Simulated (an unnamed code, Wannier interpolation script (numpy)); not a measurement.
# Lu: Hall response under strain

Aim: follow the Hall conductivities of Lu as the cell is strained.

Method: LDA, plane waves, spinors with spin–orbit coupling; Wannier interpolation on the unnamed code's states.

### 1. Set-up

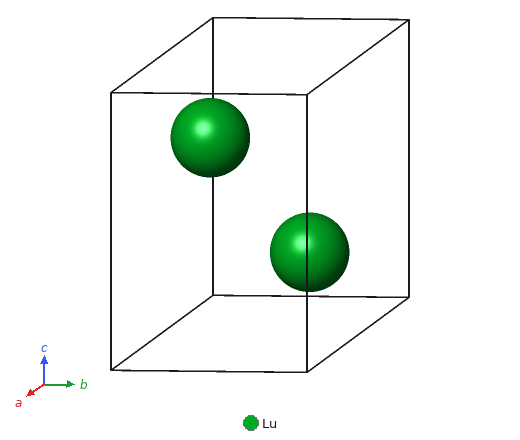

The starting structure, seen from a free direction (lutetium green).

Coordinates:

```cif
data_structure
_symmetry_space_group_name_H-M 'P 1'
_symmetry_Int_Tables_number 1
_cell_length_a 3.5031
_cell_length_b 3.5031
_cell_length_c 5.5509
_cell_angle_alpha 90.000
_cell_angle_beta 90.000
_cell_angle_gamma 120.000
_cell_volume 58.99
loop_
_atom_site_label
_atom_site_type_symbol
_atom_site_fract_x
_atom_site_fract_y
_atom_site_fract_z
_atom_site_occupancy
Lu1 Lu 0.33333 0.66667 0.25000 1
Lu2 Lu 0.66667 0.33333 0.75000 1
```

The cell is taken from the Crystallography Open Database. 

### 2. Self-consistent run, the unnamed code

Without spin–orbit coupling the spin Hall conductivity of a non-magnetic crystal vanishes, so the run uses two-component states. It also sets the energy scale for the windows of the Wannier step. A path through the zone is solved too, as a test for the model.

Input file input.yaml:

```yaml
crystal:
  lattice:
    - [3.5031, 0.0, 0.0]
    - [-1.75155, 3.033773592, 0.0]
    - [0.0, 0.0, 5.5509]
  atoms:
    - { symbol: Lu, position: [0.3333333333, 0.6666666667, 0.25] }
    - { symbol: Lu, position: [0.6666666667, 0.3333333333, 0.75] }
kpoints:
  mp_grid: { grid: [7, 7, 4] }
  band_path:
    path:
      - [0.0, 0.0, 0.0]
      - [0.5, 0.0, 0.0]
      - [0.3333333333, 0.3333333333, 0.0]
      - [0.0, 0.0, 0.0]
      - [0.0, 0.0, 0.5]
      - [0.5, 0.0, 0.5]
    npoints: 15
scf:
  occupations: { method: fermi_dirac, width: 0.05 }
  n_extra_bands: 32
  max_iter: 120
hamiltonian:
  xc: lda
magnetization:
  noncollinear: true
  spin_orbit: true
output:
  write_bands: true
  eigenvalues: true
checkpoint:
  write: ck
```

Launch:

```
> dft run input.yaml --threads 4 --pin off --max-ram 9216MiB --backend cpu --events-out ev --progress --plain --runs-dir out
```

Numbers of over 12 decimals in the logs are rounded to 6 here.

Log:

```text
scf.n_extra_bands = 32 over 50 filled bands (N_el = 50.0): the run solves 82 bands
Engine: dft, x86_64-unknown-linux-gnu
Pseudopotentials: kind: paw_fr
Pseudopotential: Lu, paw_fr, valence charge 25, recommended cutoff 420 eV (normal), Lu.paw#standard-fr
Functional definition: SPW92
  exchange = slater_x
  correlation = pw_c
[...]
k-point 0: bands = [... 46 lower, 10.7610, 10.7610, 13.7972, 13.7972, 15.1698, 15.1698, 15.4605, 15.4605, ... 28 higher]
  k-point 1: bands = [... 46 lower, 10.1875, 10.1875, 13.7765, 13.7765, 15.0449, 15.0449, 15.1165, 15.1165, ... 28 higher]
  k-point 2: bands = [... 46 lower, 8.9834, 8.9834, 14.2980, 14.2980, 14.2980, 14.2980, 15.1245, 15.1245, ... 28 higher]
  k-point 23: bands = [... 46 lower, 12.0809, 12.0809, 13.1433, 13.1433, 13.2000, 13.2000, 13.6150, 13.6150, ... 28 higher]
[key lines of the parts left out:]
SCF converged after 9 iterations
Magnetization: |M| = 0.0000 μB,  M = (+0.0000, +0.0000, +0.0000) μB
Free energy (F): -29018.647218 eV
Fermi energy:    13.189691 eV
```

The job ended after 10 s (4 threads of Intel Xeon 6975P-C (Granite Rapids), shared host; peak memory 0.83 GiB).

Read from the output:

| Quantity | Value |
| --- | --- |
| Fermi energy | 13.19 eV |

The run, held to time reversal, converged; its Fermi energy lies at 13.19 eV on this program's zero.

### 3. The Wannier set

The dense sums are done on a tight-binding model made from this coarse mesh. The frozen window covers the Fermi energy, where the model has to be best; the outer window reaches high to give the trial orbitals states to project on.

Trial orbitals: Lu 6s, Lu 6p, Lu 5d and Lu 4f (64 spinor functions). The windows are counted from the Fermi energy of the run before: outer to 26.1 eV above it, frozen to 3.0 eV.

input.yaml, the sections that differ from step 2:

```yaml
kpoints:
  mp_grid: { grid: [7, 7, 4] }
checkpoint:
  read: ck
output:
  wannier:
    kmesh: [5, 5, 3]
    projections:
      - { species: Lu, l: s, shell: 6 }
      - { species: Lu, l: p, shell: 6 }
      - { species: Lu, l: d, shell: 5 }
      - { species: Lu, l: f, shell: 4 }
    seedname: w
    disentanglement: { window: [7.08, 39.25], frozen_window: [7.08, 16.19] }
# crystal, scf, hamiltonian, magnetization: as in step 2
```

Log:

```text
Lu: projections on atomic orbitals take those of the free atom [Kr 4d10] 4f14 5s2 5p6 5d1 6s2, of charge +0.00 (hamiltonian.pseudopotentials.projection_atoms); the dataset's partial waves leave at most 6.8e-7 of an orbital's norm unspanned inside its sphere
[...]
k-point 0: bands = [... 46 lower, 10.7610, 10.7610, 13.7972, 13.7972, 15.1698, 15.1698, 15.4605, 15.4605, ... 28 higher]
  k-point 1: bands = [... 46 lower, 10.1875, 10.1875, 13.7765, 13.7765, 15.0449, 15.0449, 15.1165, 15.1165, ... 28 higher]
  k-point 2: bands = [... 46 lower, 8.9833, 8.9833, 14.2980, 14.2980, 14.2980, 14.2980, 15.1245, 15.1245, ... 28 higher]
  k-point 23: bands = [... 46 lower, 12.0809, 12.0809, 13.1433, 13.1433, 13.2000, 13.2000, 13.6150, 13.6150, ... 28 higher]
[key lines of the parts left out:]
SCF converged after 2 iterations
Magnetization: |M| = 0.0000 μB,  M = (+0.0000, +0.0000, +0.0000) μB
Free energy (F): -29018.647218 eV
Fermi energy:    13.189690 eV
```

The job ended after 14 s (4 threads; peak memory 1.1 GiB).

The run warns that some states missed the solver's threshold; the test on the path below shows whether that reached the model.

The run wrote the overlaps, projections and energies for the next step.

### 4. Berry-phase sums

Now the model is summed over the zone. Several meshes show the convergence; the finer ones use the symmetry of the state to skip equivalent points.

A script picks the subspace from the projections, lowers the spread by a short descent, and takes spin and orbital operators from the orthonormalised projections. Pairs of states closer than 0.02 eV are damped in the spin and orbital sums (the key broadening serves the optics alone). Meshes are rounded to multiples of the Wannier mesh, and the results are averaged over the point group, which imposes its zeros and equalities. The tops of the windows are set anew from the energies on the Wannier mesh. 

Input file berry.in:

```
seed = w
model = projections
fermi_energy = 13.18969
temperature = 300
threads = 4
electrons = 34
meshes = 15 15 9  35 35 21  50 50 30
reduce_mesh = true
outer_window = 7.08 38.46
frozen_window = 7.08 16.19
subspace_iterations = 15
spread_steps = 150
start = atomic
broadening = 0.2
bands_file = bands.tsv
path = 0 0 0  0.5 0 0  0.33333333 0.33333333 0  0 0 0  0 0 0.5  0.5 0 0.5
check_window = 1.5
```

Launch:

```
> python berry.py berry.in
```

Log:

```text
Wannier interpolation of Berry-phase quantities

 bands 108, functions 64, k-points 75 (5 5 3), neighbours 8
 states in the outer window: 86 to 90; frozen: 42 to 44
 subspace: Omega_I = 51.9065 A^2 after 15 iterations; least singular value of the projections 6.48e-02; spread descent 150 steps; share on the trial orbitals 0.9969
 total spread 67.3214 A^2
   n      centre (A)                     spread (A^2)
   1   -0.0710    1.3102    0.9346     1.6437
   2    0.0695    1.3167    1.8390     1.6383
   3    1.8197    1.7206    3.7069     1.6416
   4    1.6888    1.7142    3.7068     1.6258
   5    0.0578    2.3965    2.2033     1.8048
   6    0.1558    2.3724    0.6008     1.7432
[...]
sums are averaged over 48 operations of the point group (24 with time reversal)
 Fermi level of the model for 34 electrons at 300 K: 13.2040 eV (+14 meV from the typed one)

 bands on the path within 1.5 eV of the Fermi level: miss against the run's own, r.m.s. 16.4 meV, largest 88 meV (909 levels)
 model ready after 66 s

 anomalous Hall conductivity at the Fermi level (S/cm)
   mesh            T = 0: yz          zx          xy    |  T: yz          zx          xy       seconds   points summed
   15   15    9          0.0         0.0         0.0  |         0.0         0.0         0.0       5.8      2025
   35   35   21          0.0         0.0         0.0  |         0.0         0.0         0.0       8.5      2400
   50   50   30          0.0         0.0         0.0  |         0.0         0.0         0.0      16.7      6300
 mesh 15 15 9: spin Hall z:xy x:yz y:zx     615.8     212.3      84.5; orbital    2323.8    2034.6    1737.7; Nernst   0.000   0.000   0.000
 mesh 35 35 21: spin Hall z:xy x:yz y:zx     575.4     214.0      88.5; orbital    2299.7    2051.7    1759.7; Nernst   0.000   0.000   0.000
 mesh 50 50 30: spin Hall z:xy x:yz y:zx     568.5     210.0      88.5; orbital    2296.1    2061.3    1769.0; Nernst   0.000   0.000   0.000
 largest part removed by the averaging on the shifted mesh 15 15 9 (noise of model and mesh): ahc 22, shc 16, ohc 64

 at the Fermi level, T = 300 K: states below 34.000, density of states 3.621 /eV a cell
[...]
plasma energies xx yy zz (eV):    3.287    3.287    4.891
[...]
spin Hall conductivity ((hbar/e) S/cm); rows current, columns field
   x         0.0        0.0        0.0
             0.0        0.0      210.0
             0.0      -88.5        0.0
   y         0.0        0.0     -210.0
             0.0        0.0        0.0
            88.5        0.0        0.0
   z         0.0      568.5        0.0
          -568.5        0.0        0.0
             0.0        0.0        0.0
 orbital (atom-centred) Hall conductivity ((hbar/e) S/cm); rows current, columns field
   x         0.0        0.0        0.0
             0.0        0.0     2061.3
             0.0    -1769.0        0.0
   y         0.0        0.0    -2061.3
             0.0        0.0        0.0
          1769.0        0.0        0.0
   z         0.0     2296.1        0.0
         -2296.1        0.0        0.0
             0.0        0.0        0.0
[...]
done after 97 s
```

Elapsed: 97 s, on 4 threads; peak memory 0.9 GiB; 3.3 min of CPU time.

The model follows the run's bands within 1.5 eV of the Fermi energy to 16 meV r.m.s. and 88 meV at worst, inside the 50 and 400 meV that were set as limits.

On the meshes from coarse to fine the spin Hall component z:xy at 300 K reads 616, 575 and 568 (hbar/e) S/cm. The last step changes it by about 1 %, so at the Fermi energy the sum has settled for this model.

T = 300 K, mesh [50, 50, 30]. Spin Hall conductivity against shift of the Fermi energy, zero at the neutral filling; values in (hbar/e) S/cm:

```tsv
shift of the Fermi energy (eV)	z:xy	x:yz	y:zx
-1.50	239	162	133
-1.25	354	216	201
-1.00	578	299	299
-0.75	735	704	710
-0.50	1079	730	636
-0.25	1135	374	231
0.00	568	210	88.5
0.25	17.8	526	494
0.50	5.6	137	160
0.75	-85.8	-117	64
1.00	-213	-229	141
1.25	-343	-372	135
1.50	-406	-274	-181
```

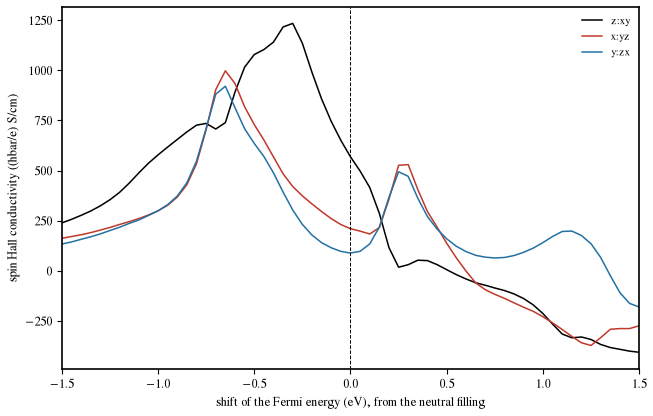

Spin Hall conductivity, plotted against shift of the Fermi energy.

### 5. Self-consistent run, the unnamed code

The cell is changed (axial strain +0.080, counted from the unstrained cell), and the chain is run anew.

The cell differs from the one that the last finished run ended in (a 3.503 → 3.371 Å, b 3.503 → 3.371 Å, c 5.551 → 5.995 Å).

input.yaml, the sections that differ from step 3:

```yaml
crystal:
  lattice:
    - [3.37085955, 0.0, 0.0]
    - [-1.68542977, 2.91925, 0.0]
    - [0.0, 0.0, 5.994972]
  atoms:
    - { symbol: Lu, position: [0.3333333333, 0.6666666667, 0.25] }
    - { symbol: Lu, position: [0.6666666667, 0.3333333333, 0.75] }
kpoints:
  mp_grid: { grid: [7, 7, 4] }
  band_path:
    path:
      - [0.0, 0.0, 0.0]
      - [0.5000000004, 5.0e-10, 0.0]
      - [0.3333333336, 0.3333333336, 0.0]
      - [0.0, 0.0, 0.0]
      - [0.0, 0.0, 0.5]
      - [0.5000000004, 5.0e-10, 0.5]
    npoints: 15
output:
  write_bands: true
  eigenvalues: true
checkpoint:
  write: ck
# scf, hamiltonian, magnetization: as in step 3
```

Launch:

```
> dft run input.yaml --threads 4 --pin off --max-ram 9216MiB --backend cpu --events-out ev --progress --plain --runs-dir out
```

Log:

```text
[...]
Crystal: 2 atoms, lattice volume = 58.993 Å³
Basis set: ecut = 420 eV, 1161 PW (Γ)
Bands: 82, of which v1, the nominal top of the filled ones, is band 50 counted from 1 (49 counted from 0)
Symmetry: 24 space group operations + 24 with time reversal
[...]
k-points: 24 of 196
Projection manifold: j_resolved (fully-relativistic pseudo-atomic orbitals)
[...]
k-point 0: bands = [... 46 lower, 10.3016, 10.3016, 13.1357, 13.1357, 14.6479, 14.6479, 15.3280, 15.3280, ... 28 higher]
  k-point 1: bands = [... 46 lower, 9.7357, 9.7357, 13.2783, 13.2783, 14.3611, 14.3611, 15.3071, 15.3071, ... 28 higher]
  k-point 2: bands = [... 46 lower, 8.9582, 8.9582, 13.7583, 13.7583, 13.7583, 13.7583, 15.3878, 15.3878, ... 28 higher]
  k-point 23: bands = [... 46 lower, 12.2191, 12.2191, 13.2375, 13.2375, 13.2514, 13.2514, 13.7311, 13.7311, ... 28 higher]
[key lines of the parts left out:]
SCF converged after 9 iterations
Magnetization: |M| = 0.0000 μB,  M = (+0.0000, +0.0000, +0.0000) μB
Free energy (F): -29018.529969 eV
Fermi energy:    13.224030 eV
```

Wall time 10 s (4 threads); peak memory 0.82 GiB.

This step gave:

```yaml
fermi_energy: 13.22 eV
```

The run, held to time reversal, converged; its Fermi energy lies at 13.22 eV on this program's zero.

### 6. Wannier functions

The Wannier step is made anew for this run.

Trial orbitals: Lu 6s, Lu 6p, Lu 5d and Lu 4f (64 spinor functions). The windows are counted from the Fermi energy of the run before: outer to 26.1 eV above it, frozen to 3.0 eV.

input.yaml, the sections that differ from step 5:

```yaml
kpoints:
  mp_grid: { grid: [7, 7, 4] }
checkpoint:
  read: ck
output:
  wannier:
    kmesh: [5, 5, 3]
    projections:
      - { species: Lu, l: s, shell: 6 }
      - { species: Lu, l: p, shell: 6 }
      - { species: Lu, l: d, shell: 5 }
      - { species: Lu, l: f, shell: 4 }
    seedname: w
    disentanglement: { window: [7.08, 39.28], frozen_window: [7.08, 16.22] }
# crystal, scf, hamiltonian, magnetization: as in step 5
```

Log:

```text
[...]
Crystal: 2 atoms, lattice volume = 58.993 Å³
Basis set: ecut = 420 eV, 1161 PW (Γ)
Bands: 82, of which v1, the nominal top of the filled ones, is band 50 counted from 1 (49 counted from 0)
Symmetry: 24 space group operations + 24 with time reversal
[...]
k-points: 24 of 196
Projection manifold: j_resolved (fully-relativistic pseudo-atomic orbitals)
[...]
k-point 0: bands = [... 46 lower, 10.3016, 10.3016, 13.1357, 13.1357, 14.6479, 14.6479, 15.3280, 15.3280, ... 28 higher]
  k-point 1: bands = [... 46 lower, 9.7357, 9.7357, 13.2783, 13.2783, 14.3611, 14.3611, 15.3071, 15.3071, ... 28 higher]
  k-point 2: bands = [... 46 lower, 8.9581, 8.9581, 13.7583, 13.7583, 13.7583, 13.7583, 15.3878, 15.3878, ... 28 higher]
  k-point 23: bands = [... 46 lower, 12.2191, 12.2191, 13.2375, 13.2375, 13.2514, 13.2514, 13.7311, 13.7311, ... 28 higher]
[key lines of the parts left out:]
SCF converged after 2 iterations
Magnetization: |M| = 0.0000 μB,  M = (+0.0000, +0.0000, +0.0000) μB
Free energy (F): -29018.529969 eV
Fermi energy:    13.224027 eV
```

Wall time 16 s (4 threads); peak memory 1 GiB; 48 s of CPU time.

The run wrote the overlaps, projections and energies for the next step.

### 7. Sums over the zone

The script again builds its own model from the overlaps and sums it.

Input file berry.in:

```
seed = w
model = projections
fermi_energy = 13.22403
temperature = 300
threads = 4
electrons = 34
meshes = 15 15 9  35 35 21  50 50 30
reduce_mesh = true
outer_window = 7.08 38.21
frozen_window = 7.08 16.22
subspace_iterations = 15
spread_steps = 150
start = atomic
l_leaves_out = 3 4  # p shells of the metals
broadening = 0.2
bands_file = bands.tsv
path = 0 0 0  0.5 5e-10 0  0.33333333 0.33333333 0  0 0 0  0 0 0.5  0.5 5e-10 0.5
check_window = 1.5
```

Launch:

```
> python berry.py berry.in
```

Log:

```text
Wannier interpolation of Berry-phase quantities

 bands 106, functions 64, k-points 75 (5 5 3), neighbours 8
 states in the outer window: 86 to 88; frozen: 40 to 44
 subspace: Omega_I = 51.8700 A^2 after 15 iterations; least singular value of the projections 5.47e-02; spread descent 150 steps; share on the trial orbitals 0.9968
 total spread 67.3216 A^2
   n      centre (A)                     spread (A^2)
   1    0.1726    1.2787    1.8763     1.5813
   2    0.1777    1.2736    1.8432     1.5868
   3    1.5141    1.6425    4.8845     1.5828
   4    1.5228    1.6504    4.9035     1.5856
   5    0.3589    2.4312    0.8503     1.6863
   6    0.2542    2.4810    0.8007     1.6965
[...]
sums are averaged over 48 operations of the point group (24 with time reversal)
 Fermi level of the model for 34 electrons at 300 K: 13.2114 eV (-13 meV from the typed one)

 bands on the path within 1.5 eV of the Fermi level: miss against the run's own, r.m.s. 21.8 meV, largest 118 meV (1028 levels)
 model ready after 81 s

 anomalous Hall conductivity at the Fermi level (S/cm)
   mesh            T = 0: yz          zx          xy    |  T: yz          zx          xy       seconds   points summed
   15   15    9          0.0         0.0         0.0  |         0.0         0.0         0.0       7.2      2025
   35   35   21          0.0         0.0         0.0  |         0.0         0.0         0.0       6.9      2400
   50   50   30          0.0         0.0         0.0  |         0.0         0.0         0.0      15.8      6300
 mesh 15 15 9: spin Hall z:xy x:yz y:zx    1326.6     221.5      73.2; orbital    3966.6    1990.4    1309.2; Nernst   0.000   0.000   0.000
 mesh 35 35 21: spin Hall z:xy x:yz y:zx    1327.3     232.4      71.5; orbital    4020.2    1998.4    1274.5; Nernst   0.000   0.000   0.000
 mesh 50 50 30: spin Hall z:xy x:yz y:zx    1328.8     236.6      71.3; orbital    4009.7    2013.8    1291.9; Nernst   0.000   0.000   0.000
 largest part removed by the averaging on the shifted mesh 15 15 9 (noise of model and mesh): ahc 3, shc 11, ohc 94

 at the Fermi level, T = 300 K: states below 34.000, density of states 4.078 /eV a cell
[...]
plasma energies xx yy zz (eV):    3.111    3.111    4.407
[...]
spin Hall conductivity ((hbar/e) S/cm); rows current, columns field
   x         0.0        0.0        0.0
             0.0        0.0      236.6
             0.0      -71.3        0.0
   y         0.0        0.0     -236.6
             0.0        0.0        0.0
            71.3        0.0        0.0
   z         0.0     1328.8        0.0
         -1328.8        0.0        0.0
             0.0        0.0        0.0
 orbital (atom-centred) Hall conductivity ((hbar/e) S/cm); rows current, columns field
   x         0.0        0.0        0.0
             0.0        0.0     2013.8
             0.0    -1291.9        0.0
   y         0.0        0.0    -2013.8
             0.0        0.0        0.0
          1291.9        0.0        0.0
   z         0.0     4009.7        0.0
         -4009.7        0.0        0.0
             0.0        0.0        0.0
[...]
done after 111 s
```

Run time: 1.9 min. Hardware: 4 threads; peak memory 0.88 GiB.

The model follows the run's bands within 1.5 eV of the Fermi energy to 22 meV r.m.s. and 118 meV at worst, inside the 50 and 400 meV that were set as limits.

On the meshes from coarse to fine the spin Hall component z:xy at 300 K reads 1327, 1327 and 1329 (hbar/e) S/cm. The last step changes it by under 1 %, so at the Fermi energy the sum has settled for this model.

### 8. The state with spin–orbit coupling, the unnamed code

The cell is changed (axial strain +0.040, counted from the unstrained cell), and the chain is run anew.

The cell differs from the one that the last finished run ended in (a 3.371 → 3.435 Å, b 3.371 → 3.435 Å, c 5.995 → 5.773 Å).

input.yaml, the sections that differ from step 6:

```yaml
crystal:
  lattice:
    - [3.43507217, 0.0, 0.0]
    - [-1.71753608, 2.97485976, 0.0]
    - [0.0, 0.0, 5.772936]
  atoms:
    - { symbol: Lu, position: [0.3333333333, 0.6666666667, 0.25] }
    - { symbol: Lu, position: [0.6666666667, 0.3333333333, 0.75] }
kpoints:
  mp_grid: { grid: [7, 7, 4] }
  band_path:
    path:
      - [0.0, 0.0, 0.0]
      - [0.5000000004, 5.0e-10, 0.0]
      - [0.3333333336, 0.3333333336, 0.0]
      - [0.0, 0.0, 0.0]
      - [0.0, 0.0, 0.5]
      - [0.5000000004, 5.0e-10, 0.5]
    npoints: 15
output:
  write_bands: true
  eigenvalues: true
checkpoint:
  write: ck
# scf, hamiltonian, magnetization: as in step 6
```

Launch:

```
> dft run input.yaml --threads 4 --pin off --max-ram 9216MiB --backend cpu --events-out ev --progress --plain --runs-dir out
```

Log:

```text
[...]
Crystal: 2 atoms, lattice volume = 58.993 Å³
Basis set: ecut = 420 eV, 1135 PW (Γ)
Bands: 82, of which v1, the nominal top of the filled ones, is band 50 counted from 1 (49 counted from 0)
Symmetry: 24 space group operations + 24 with time reversal
[...]
k-points: 24 of 196
Projection manifold: j_resolved (fully-relativistic pseudo-atomic orbitals)
[...]
k-point 0: bands = [... 46 lower, 10.5425, 10.5425, 13.4387, 13.4387, 15.0929, 15.0929, 15.2629, 15.2629, ... 28 higher]
  k-point 1: bands = [... 46 lower, 9.9604, 9.9604, 13.5199, 13.5199, 14.7424, 14.7424, 15.2020, 15.2020, ... 28 higher]
  k-point 2: bands = [... 46 lower, 8.9769, 8.9769, 14.0262, 14.0262, 14.0262, 14.0262, 15.2836, 15.2836, ... 28 higher]
  k-point 23: bands = [... 46 lower, 12.1421, 12.1421, 13.1968, 13.1968, 13.2216, 13.2216, 13.6641, 13.6641, ... 28 higher]
[key lines of the parts left out:]
SCF converged after 9 iterations
Magnetization: |M| = 0.0000 μB,  M = (+0.0000, +0.0000, +0.0000) μB
Free energy (F): -29018.599347 eV
Fermi energy:    13.218769 eV
```

Elapsed: 9.9 s, on 4 threads; peak memory 0.82 GiB.

This step gave:

```yaml
fermi_energy: 13.22 eV
```

The run, held to time reversal, converged; its Fermi energy lies at 13.22 eV on this program's zero.

[end of part 1 of 2]

[Logs and program files are shortened in this print: banners, set-up blocks, solver, clock and traceback lines can be left out without a mark of their own.]

[Logs are printed without paths, hosts, clocks, repeated set-up lines and the standing remarks that a program may print on its own settings, such as how far it seeks lower states.]

[Hosts, paths, dates, database ids (printed as entryN), source tags and the programs' standing remarks are cut or masked in the printed files.]

[Where a cell is said to come from a database of computed structures, the database is the Materials Project.]

[Lattice constants of own cells that a recipe calls measured were typed without a cited source.]
